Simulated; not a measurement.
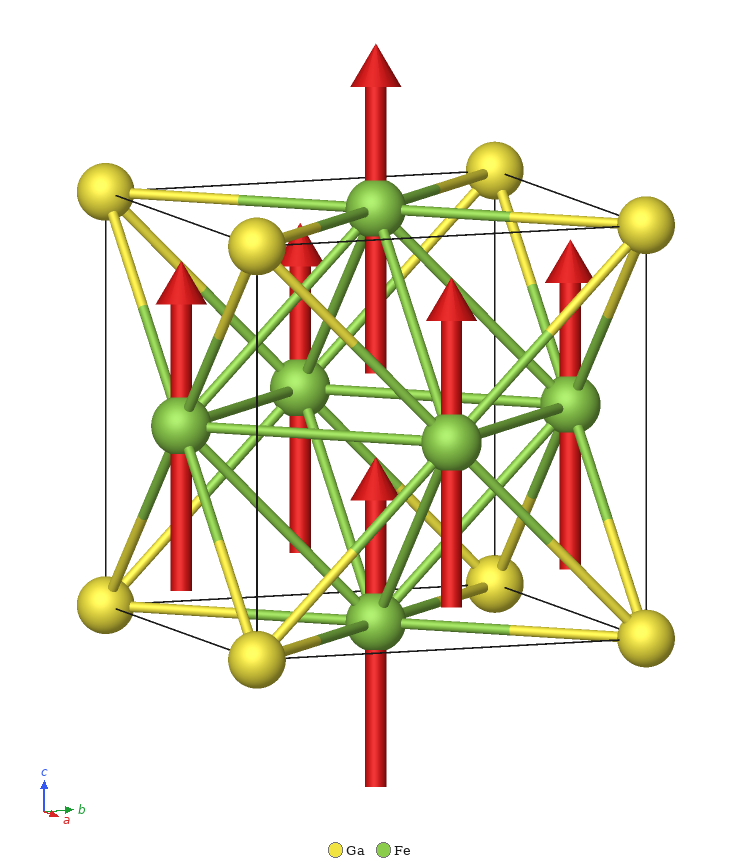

Ball-and-stick drawing of the structure, looking slightly off an axis. The wireframe shows the simulation cell. Arrows are the site magnetic moments above 0.25 μB; longer means larger, and red and blue are up and down (without spin-orbit coupling the axis itself is arbitrary).

This is the state reached for GaFe₃. Computational set-up: DFT PBEsol, scalar-relativistic, plane waves, PAW, wavefunction cutoff 420 eV, Brillouin-zone sampling on a 12×12×12 mesh, Gaussian smearing of 0.1 eV, collinear spins.

Characterise the magnetic order.

Ferromagnetic (within this cell). Site moments: 3 Fe +2.4 μB. The net spin moment of the whole cell is 7.1 μB.

Starting structure: a structure as deposited in the Crystallography Open Database. Earlier steps of the study, as a rule a relaxation of our own, may have changed the cell and positions, so they can lie some per cent off the listed ones. A calculation with the program used it as input.

At this level of theory the run's own cell isn't at rest (stretched, at -13 GPa), so its distances can differ from those at equilibrium, the more so the softer the solid, and its magnetic state may change on relaxation.

The PBEsol single point behind this (4 atoms in its input) needed 35 s (wall time) on one thread of Arm Neoverse V1, with a peak memory of 0.56 GiB. The command was `dft run input.yaml --threads 1 --pin off --max-ram 2560MiB --backend cpu --events-out ev --progress --plain --runs-dir out`. The host was shared with other jobs. The program was a development build.
